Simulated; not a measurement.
# TiB2: a short trajectory by PAW and LAPW

How do the atoms of TiB2 move (15 steps of 1.5 fs at constant energy, with velocities drawn for 300 K), by PAW and LAPW? Both runs start alike, so that frozen cores can be judged against all electrons.

Program: an electronic-structure code. Level of theory: DFT r²SCAN, scalar-relativistic. These are calculated values, not measurements.

## 1. The starting structure

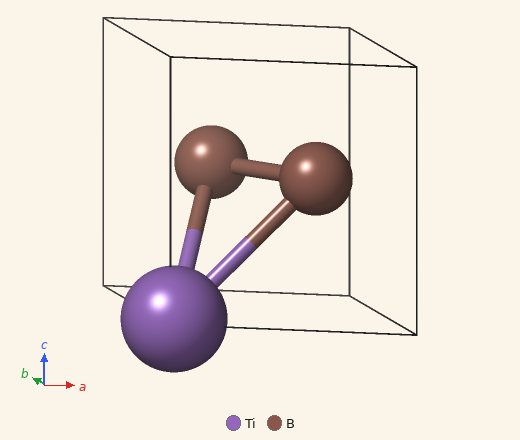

Start, viewed slightly off an axis; titanium purple, boron brown. Each atom of the cell is drawn once.

Coordinates:

```
CELL_PARAMETERS angstrom
3.02920 0.00000 0.00000
-1.51460 2.62336 0.00000
0.00000 0.00000 3.22840
ATOMIC_POSITIONS crystal
Ti 0.00000 0.00000 0.00000
B 0.33333 0.66667 0.50000
B 0.66667 0.33333 0.50000
```

The cell comes from a crystallographic database entry that wasn't checked; take it as a given geometry, which may be far from equilibrium.

## 2. PAW on the default files

input.yaml

```yaml
crystal:
  lattice:
    - [3.0292, 0.0, 0.0]
    - [-1.5146, 2.6233641531, 0.0]
    - [0.0, 0.0, 3.2284]
  atoms:
    - { symbol: Ti, position: [0.0, 0.0, 0.0] }
    - { symbol: B, position: [0.3333333333, 0.6666666667, 0.5] }
    - { symbol: B, position: [0.6666666667, 0.3333333333, 0.5] }
kpoints:
  mp_grid: { grid: [7, 7, 6] }
scf:
  occupations: { method: fermi_dirac, width: 0.08 }
hamiltonian:
  xc: r2scan
  pseudopotentials: { kind: paw }
output:
  forces: true
  stress: true
md:
  timestep: 1.5
  n_steps: 15
  ensemble: nve
  temperature: 300
  initial_velocities: maxwell_boltzmann
  seed: 350084
```

Run with:

```sh
> dft run input.yaml --threads 2 --pin off --max-ram 6144MiB --backend cpu --events-out ev --progress --plain --runs-dir out
```

What it wrote, shortened:

```text
Warning: md: disabling space-group detection — thermal motion breaks the input geometry's symmetry, so no spatial operation reduces the k-mesh or symmetrises the density; time reversal is kept, so that k and −k are solved as one point where they differ and the mesh holds both, and exact [...]
Warning: output.stress: scf.convergence.dr2_threshold = 3e-9 eV (the default of an md: trajectory) is looser than the 3e-10 eV advised for a printed stress (1e-10 eV for each atom of the cell: 3). What an SCF threshold leaves in a stress goes as its square root, and in the free energy as [...]
Pseudopotentials: kind: paw
Pseudopotential: Ti, paw, valence charge 12, recommended cutoff 500 eV (meta_gga)
Pseudopotential: B, paw, valence charge 3, recommended cutoff 500 eV (meta_gga)
Functional definition: r2SCAN
[...]
Crystal: 3 atoms, lattice volume = 25.655 Å³
Basis set: ecut = 500 eV, 647 PW (Γ), exchange–correlation on 96×96×96 points (64 copies of the dense FFT grid, shifted against one another)
Bands: 13, of which v1, the nominal top of the filled ones, is band 9 counted from 1 (8 counted from 0)
Symmetry: 1 space group operations
k-points: 148 of 294 (time reversal used)
[...]
SCF iter   1: F=—  HF=-2820.775285 eV  |F-HF|=—  |Δ(HF+E_count)|=         —  Δρ=1.40e-2  dr2=4.87e-2  dr2_τ=2.93e-1  ethr=1.77e-3  ⟨swp⟩=4.8  Hψ=9156  notcnv=0
[...]
md step     0: t =     0.00 fs  T =   300.0 K  F+E_penalty+E_count = -2820.83729336 eV  E_kin = 0.077556 eV  conserved = -2820.75973736 eV  P_inst = -0.6924 GPa  (7 SCF iters)
[...]
md step     2: t =     3.00 fs  T =   273.8 K  F+E_penalty+E_count = -2820.83047049 eV  E_kin = 0.070781 eV  conserved = -2820.75968978 eV  P_inst = -0.6492 GPa  (7 SCF iters)
[...]
md step     3: t =     4.50 fs  T =   243.6 K  F+E_penalty+E_count = -2820.82262193 eV  E_kin = 0.062981 eV  conserved = -2820.75964098 eV  P_inst = -0.5995 GPa  (6 SCF iters)
[...]
SCF iter   4: F=—  HF=-2820.812759 eV  |F-HF|=—  |Δ(HF+E_count)|=   6.96e-6  Δρ=9.49e-5  dr2=1.10e-6  dr2_τ=1.04e-7  ethr=1.68e-7  ⟨swp⟩=2.7  Hψ=2912  notcnv=0
```

## 3. The output, continued: 15 steps of 1.5 fs from 300 K

Output, continued, shortened:

```text
SCF iter   5: F=—  HF=-2820.812761 eV  |F-HF|=—  |Δ(HF+E_count)|=   1.86e-6  Δρ=2.33e-5  dr2=4.92e-8  dr2_τ=2.54e-9  ethr=6.09e-9  ⟨swp⟩=2.7  Hψ=2552  notcnv=0
[...]
md step     4: t =     6.00 fs  T =   205.7 K  F+E_penalty+E_count = -2820.81276089 eV  E_kin = 0.053176 eV  conserved = -2820.75958441 eV  P_inst = -0.5371 GPa  (6 SCF iters)
[...]
md step     7: t =    10.50 fs  T =    81.0 K  F+E_penalty+E_count = -2820.78034673 eV  E_kin = 0.020934 eV  conserved = -2820.75941296 eV  P_inst = -0.3316 GPa  (2 SCF iters)
[...]
md step    10: t =    15.00 fs  T =     9.1 K  F+E_penalty+E_count = -2820.76167660 eV  E_kin = 0.002350 eV  conserved = -2820.75932623 eV  P_inst = -0.2130 GPa  (6 SCF iters)
[...]
md step    13: t =    19.50 fs  T =    36.2 K  F+E_penalty+E_count = -2820.76872547 eV  E_kin = 0.009356 eV  conserved = -2820.75936975 eV  P_inst = -0.2555 GPa  (3 SCF iters)
[...]
SCF iter   2: F=-2820.785502 eV  HF=-2820.785502 eV  |F-HF|=1.69e-10  |Δ(HF+E_count)|=  3.72e-10  Δρ=1.37e-6  dr2=1.59e-10  dr2_τ=1.37e-11  ethr=3.66e-12  ⟨swp⟩=3.0  Hψ=5047  notcnv=0
[...]
SCF converged after 2 iterations
Free energy (F): -2820.785502 eV
[...]
E sigma→0 (E₀):  -2820.781671 eV
Entropy (-TS):   -0.007662 eV (-2.554 meV/atom)
Fermi energy:    15.186550 eV
[...]
--- Forces (eV/Å), atoms counted from 1 ---
  atom   1  Ti    -0.11249115    -1.16855961     0.09038371
  atom   2  B      0.15060948     0.67438920     0.14146745
  atom   3  B     -0.03811064     0.49415434    -0.23184896
[...]
--- Stress (GPa, compression-positive) ---
       -0.947204       0.156283      -0.016846
        0.156283      -0.410366      -0.113636
       -0.016846      -0.113636      -0.208927
  P = ⅓ Tr σ = -0.5222 GPa (-5.222 kbar)
--- MD trajectory: 15 steps, t = 0.0 → 22.5 fs ---
  final state: T = 100.8 K   F+E_penalty+E_count = -2820.78550152 eV   E_kin = 0.026049 eV
  conserved energy: peak-to-peak 4.111e-4 eV (1.370e-4 eV/atom) over 22.5 fs
```

Run time: 61 s. Hardware: 2 threads of Intel Xeon Platinum 8259CL at 2.50GHz (Skylake/Cascade Lake), shared host; peak memory 0.53 GiB.

## 4. What the atoms did

Every step; energies are changes from step 0; msd is the mean square displacement from the start, the centre of mass held:

```tsv
time (fs)	T (K)	potential energy change (meV/atom)	total energy change (meV/atom)	pressure (GPa)	msd B (Å²)	msd Ti (Å²)
0.0	300	0.0	0.00	-0.7	0.000	0.000
1.5	293	0.6	0.00	-0.7	0.000	0.000
3.0	274	2.3	0.02	-0.6	0.000	0.000
4.5	244	4.9	0.03	-0.6	0.001	0.000
6.0	206	8.2	0.05	-0.5	0.002	0.000
7.5	163	11.8	0.07	-0.5	0.002	0.000
9.0	121	15.5	0.09	-0.4	0.003	0.001
10.5	81	19.0	0.11	-0.3	0.004	0.001
12.0	48	21.9	0.12	-0.3	0.004	0.001
13.5	23	24.0	0.13	-0.2	0.005	0.001
15.0	9	25.2	0.14	-0.2	0.005	0.001
16.5	7	25.4	0.14	-0.2	0.005	0.001
18.0	16	24.6	0.13	-0.2	0.005	0.001
19.5	36	22.9	0.12	-0.3	0.005	0.001
21.0	65	20.3	0.11	-0.3	0.004	0.001
22.5	101	17.3	0.09	-0.4	0.003	0.001
```

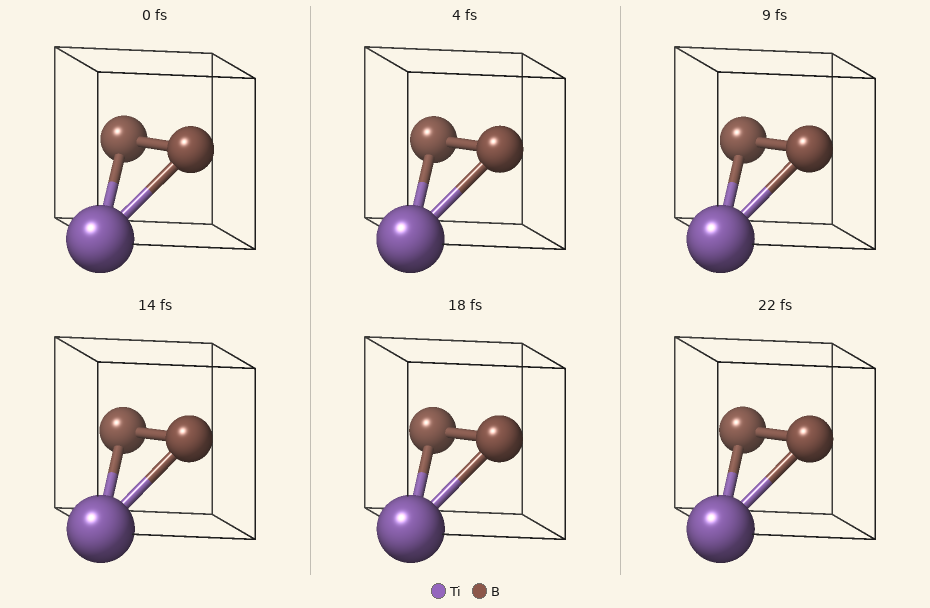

Six frames of the run, seen slightly off an axis. Each atom of the cell is drawn once. Atoms are followed across the cell's faces. Sticks are the contacts of the first frame, kept unless stretched by 40 %.

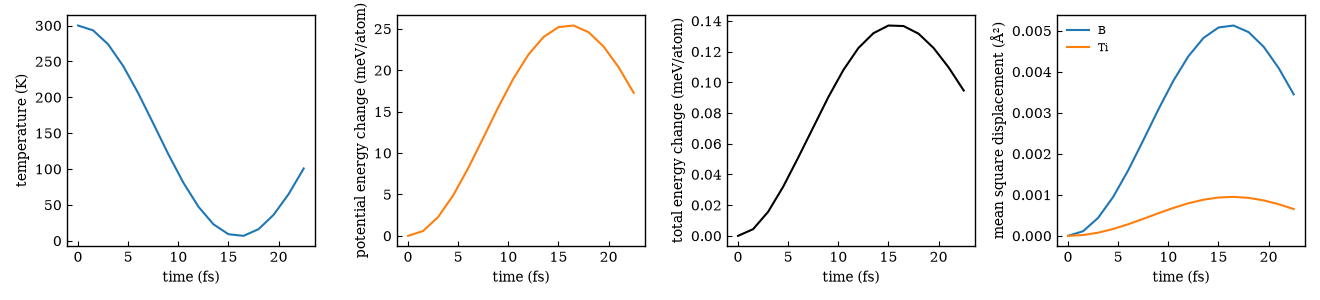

Traces against time; each panel has its own scale.

## 5. Frames from the trajectory

Positions (Å) and forces (eV/Å):

```xyz
3
Lattice="3.029 0.000 0.000 -1.515 2.623 0.000 0.000 0.000 3.228" Properties=species:S:1:pos:R:3:forces:R:3 pbc="T T T" time_fs=3.0 T=274 dE=0.0068
Ti    0.001    0.009   -0.001   -0.046   -0.403    0.031
B     0.000    1.733    1.609   -0.052    0.096    0.064
B     1.510    0.852    1.622    0.098    0.306   -0.095
3
Lattice="3.029 0.000 0.000 -1.515 2.623 0.000 0.000 0.000 3.228" Properties=species:S:1:pos:R:3:forces:R:3 pbc="T T T" time_fs=6.0 T=206 dE=0.0245
Ti    0.002    0.017   -0.001   -0.089   -0.762    0.060
B     0.000    1.718    1.605   -0.086    0.205    0.122
B     1.506    0.832    1.630    0.175    0.558   -0.182
3
Lattice="3.029 0.000 0.000 -1.515 2.623 0.000 0.000 0.000 3.228" Properties=species:S:1:pos:R:3:forces:R:3 pbc="T T T" time_fs=9.0 T=121 dE=0.0466
Ti    0.003    0.023   -0.002   -0.124   -1.060    0.085
B     0.000    1.705    1.601   -0.095    0.329    0.168
B     1.504    0.816    1.636    0.219    0.731   -0.253
3
Lattice="3.029 0.000 0.000 -1.515 2.623 0.000 0.000 0.000 3.228" Properties=species:S:1:pos:R:3:forces:R:3 pbc="T T T" time_fs=12.0 T=48 dE=0.0656
Ti    0.003    0.028   -0.002   -0.147   -1.276    0.103
B    -0.002    1.694    1.599   -0.074    0.461    0.197
B     1.503    0.806    1.640    0.221    0.816   -0.300
3
Lattice="3.029 0.000 0.000 -1.515 2.623 0.000 0.000 0.000 3.228" Properties=species:S:1:pos:R:3:forces:R:3 pbc="T T T" time_fs=13.5 T=23 dE=0.0720
Ti    0.003    0.029   -0.002   -0.152   -1.347    0.108
B    -0.003    1.690    1.598   -0.053    0.523    0.205
B     1.504    0.803    1.641    0.205    0.823   -0.313
3
Lattice="3.029 0.000 0.000 -1.515 2.623 0.000 0.000 0.000 3.228" Properties=species:S:1:pos:R:3:forces:R:3 pbc="T T T" time_fs=16.5 T=7 dE=0.0762
Ti    0.003    0.031   -0.002   -0.152   -1.403    0.112
B    -0.005    1.685    1.598    0.008    0.627    0.204
B     1.506    0.803    1.641    0.144    0.776   -0.316
3
Lattice="3.029 0.000 0.000 -1.515 2.623 0.000 0.000 0.000 3.228" Properties=species:S:1:pos:R:3:forces:R:3 pbc="T T T" time_fs=19.5 T=36 dE=0.0686
Ti    0.003    0.029   -0.002   -0.138   -1.342    0.106
B    -0.007    1.685    1.600    0.082    0.683    0.182
B     1.509    0.809    1.639    0.055    0.659   -0.288
3
Lattice="3.029 0.000 0.000 -1.515 2.623 0.000 0.000 0.000 3.228" Properties=species:S:1:pos:R:3:forces:R:3 pbc="T T T" time_fs=22.5 T=101 dE=0.0518
Ti    0.003    0.025   -0.002   -0.112   -1.169    0.090
B    -0.009    1.691    1.603    0.151    0.674    0.141
B     1.512    0.820    1.634   -0.038    0.494   -0.232
```

## 6. All-electron LAPW

input.yaml: that of step 2 with these lines changed.

```diff
@@ -15,3 +15,3 @@
   xc: r2scan
-  pseudopotentials: { kind: paw }
+  pseudopotentials: { kind: all_electron, lapw: { basis_error: 0.001 } }
 output:
```

Run with:

```sh
> dft run input.yaml --threads 2 --pin off --max-ram 6144MiB --backend cpu --events-out ev --progress --plain --runs-dir out
```

What it wrote, shortened:

```text
Warning: md: disabling space-group detection — thermal motion breaks the input geometry's symmetry, so no spatial operation reduces the k-mesh or symmetrises the density; time reversal is kept, so that k and −k are solved as one point where they differ and the mesh holds both, and exact [...]
LAPW: plane waves up to 9.279 Å⁻¹, error target 1.0e-3 eV per atom; small_component_spin mean_spin; B in spheres of 0.848 Å, 5 of its electrons in bands, Dirac shells []; Ti in spheres of 1.203 Å, 18 of its electrons in bands, Dirac shells []
[...]
Pseudopotentials: kind: all_electron
Pseudopotential: Ti, LAPW, valence charge 18, Koelling and Harmon's equation, gaussian nucleus
Pseudopotential: B, LAPW, valence charge 5, Koelling and Harmon's equation, gaussian nucleus
Functional definition: r2SCAN
[...]
Crystal: 3 atoms, lattice volume = 25.655 Å³
Basis set: ecut = 328.0637873185536 eV, 363 PW (Γ), exchange–correlation at level 3
Bands: 18, of which v1, the nominal top of the filled ones, is band 14 counted from 1 (13 counted from 0)
Symmetry: 1 space group operations
k-points: 148 of 294 (time reversal used)
[...]
SCF iter   1: F=—  HF=-24597.256189 eV  |F-HF|=—  |Δ(HF+E_count)|=         —  Δρ=9.71e-2  dr2=4.25e0  dr2_τ=9.35e-1  ethr=1.52e-2  ⟨swp⟩=2.0  Hψ=17480  notcnv=0
[...]
the basis was enlarged: its passes take 3.1 MiB over the memory plan, 2 of 2 planned eigensolver slots
[...]
md step     0: t =     0.00 fs  T =   300.0 K  F+E_penalty+E_count = -24595.67958747 eV  E_kin = 0.077556 eV  conserved = -24595.60203147 eV  P_inst = -0.7299 GPa  (9 SCF iters)
[...]
md step     3: t =     4.50 fs  T =   243.6 K  F+E_penalty+E_count = -24595.66490651 eV  E_kin = 0.062972 eV  conserved = -24595.60193466 eV  P_inst = -0.6370 GPa  (6 SCF iters)
[...]
md step     4: t =     6.00 fs  T =   205.6 K  F+E_penalty+E_count = -24595.65504005 eV  E_kin = 0.053163 eV  conserved = -24595.60187714 eV  P_inst = -0.5745 GPa  (6 SCF iters)
[...]
SCF iter   1: F=—  HF=-24595.644047 eV  |F-HF|=—  |Δ(HF+E_count)|=         —  Δρ=1.95e-5  dr2=1.04e-7  dr2_τ=3.11e-8  ethr=8.37e-9  ⟨swp⟩=5.8  Hψ=16122  notcnv=0
```

## 7. The log goes on: 15 steps of 1.5 fs from 300 K, LAPW in place of PAW files

The log, continued, shortened:

```text
[...]
SCF iter   2: F=—  HF=-24595.644067 eV  |F-HF|=—  |Δ(HF+E_count)|=   1.98e-5  Δρ=7.24e-6  dr2=5.96e-9  dr2_τ=7.90e-10  ethr=2.13e-11  ⟨swp⟩=2.2  Hψ=14169  notcnv=0
[...]
md step     5: t =     7.50 fs  T =   163.4 K  F+E_penalty+E_count = -24595.64406725 eV  E_kin = 0.042251 eV  conserved = -24595.60181653 eV  P_inst = -0.5050 GPa  (3 SCF iters)
[...]
md step     7: t =    10.50 fs  T =    80.9 K  F+E_penalty+E_count = -24595.62261999 eV  E_kin = 0.020917 eV  conserved = -24595.60170315 eV  P_inst = -0.3691 GPa  (3 SCF iters)
[...]
md step     9: t =    13.50 fs  T =    22.9 K  F+E_penalty+E_count = -24595.60755183 eV  E_kin = 0.005922 eV  conserved = -24595.60162960 eV  P_inst = -0.2734 GPa  (3 SCF iters)
[...]
SCF converged after 6 iterations
the last check of whether an eigenvalue changes by more than its tolerance under the output density was not made (final_scf_spared)
Free energy (F): -24595.627814 eV
[...]
E sigma→0 (E₀):  -24595.623978 eV
Entropy (-TS):   -0.007672 eV (-2.557 meV/atom)
Fermi energy:    15.642307 eV
[...]
--- Forces (eV/Å), atoms counted from 1 ---
  atom   1  Ti    -0.11246283    -1.16844837     0.09037870
  atom   2  B      0.15082693     0.67453662     0.14130957
  atom   3  B     -0.03836566     0.49389833    -0.23169731
[...]
--- Stress (GPa, compression-positive) ---
       -0.991702       0.156159      -0.016820
        0.156159      -0.456519      -0.113689
       -0.016820      -0.113689      -0.231078
  P = ⅓ Tr σ = -0.5598 GPa (-5.598 kbar)
--- MD trajectory: 15 steps, t = 0.0 → 22.5 fs ---
  final state: T = 100.8 K   F+E_penalty+E_count = -24595.62781386 eV   E_kin = 0.026071 eV
  conserved energy: peak-to-peak 4.167e-4 eV (1.389e-4 eV/atom) over 22.5 fs
```

It took 4.8 min on 2 threads of Intel Xeon Platinum 8259CL at 2.50GHz (Skylake/Cascade Lake), shared host; peak memory 0.54 GiB.

## 8. The trajectory

The trajectory, every 2 steps (energies from step 0); msd is the mean square displacement from the start, the centre of mass held:

```tsv
time (fs)	T (K)	potential energy change (meV/atom)	total energy change (meV/atom)	pressure (GPa)	msd B (Å²)	msd Ti (Å²)
0.0	300	0.0	0.00	-0.7	0.000	0.000
3.0	274	2.3	0.02	-0.7	0.000	0.000
6.0	206	8.2	0.05	-0.6	0.002	0.000
9.0	121	15.5	0.09	-0.4	0.003	0.001
12.0	47	21.9	0.12	-0.3	0.004	0.001
15.0	9	25.2	0.14	-0.3	0.005	0.001
18.0	16	24.6	0.13	-0.3	0.005	0.001
21.0	65	20.3	0.11	-0.3	0.004	0.001
22.5	101	17.3	0.10	-0.4	0.003	0.001
```

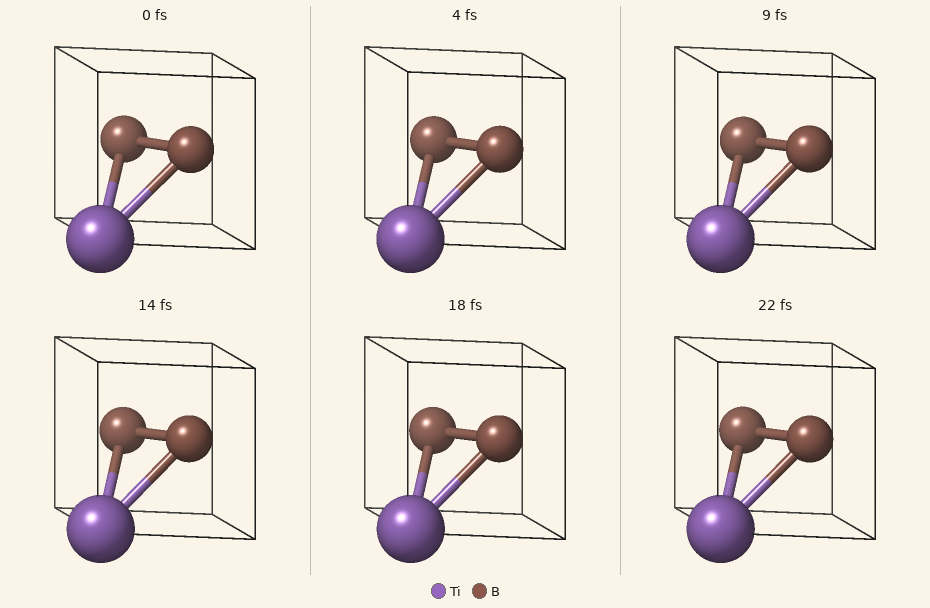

The system at six times, viewed slightly off an axis. Each atom of the cell is drawn once. Atoms are followed across the cell's faces. Sticks are the contacts of the first frame, kept unless stretched by 40 %.

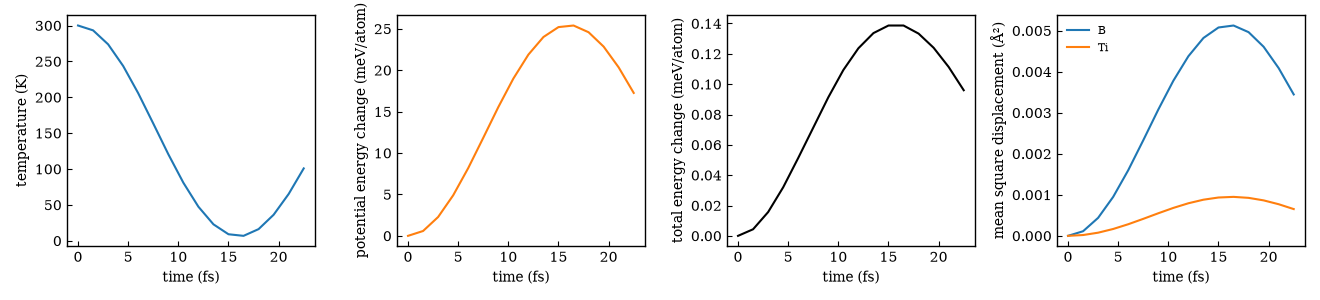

Time series of the run, each on its own scale.

## 9. What came out

| quantity | value |
| --- | --- |
| PAW: length | 15 steps of 1.5 fs |
| PAW: temperature, first and last step | 300 and 101 K |
| PAW: temperature, second half | mean 38 K, from 7 to 101 K |
| PAW: potential energy, second half | +23 meV/atom from this run's first step |
| PAW: largest change of the total energy | 0.14 meV/atom |
| PAW: mean square displacement, second half | B 0.005, Ti 0.001 Å² |
| LAPW: length | 15 steps of 1.5 fs |
| LAPW: temperature, first and last step | 300 and 101 K |
| LAPW: temperature, second half | mean 38 K, from 7 to 101 K |
| LAPW: potential energy, second half | +23 meV/atom from this run's first step |
| LAPW: largest change of the total energy | 0.14 meV/atom |
| LAPW: mean square displacement, second half | B 0.005, Ti 0.001 Å² |

The temperature starts at 300 K and averages 38 K in the second half, where it ranges from 7 to 101 K. The total energy strays from its start by at most 0.14 meV/atom, 1.3 % of the mean kinetic energy, which is good for a step of 1.5 fs. No atom gets farther than 0.08 Å from its start, with the drift of the whole removed, against a typical distance of 1.7 Å between sites at the start. From the same start the temperatures of the two runs stay within 0.1 K of each other. Averages from a run of 22 fs with 3 atoms are rough. The price, with the outputs that each input asks for: 4.8 min for LAPW against 61 s for PAW, about 5 to one.
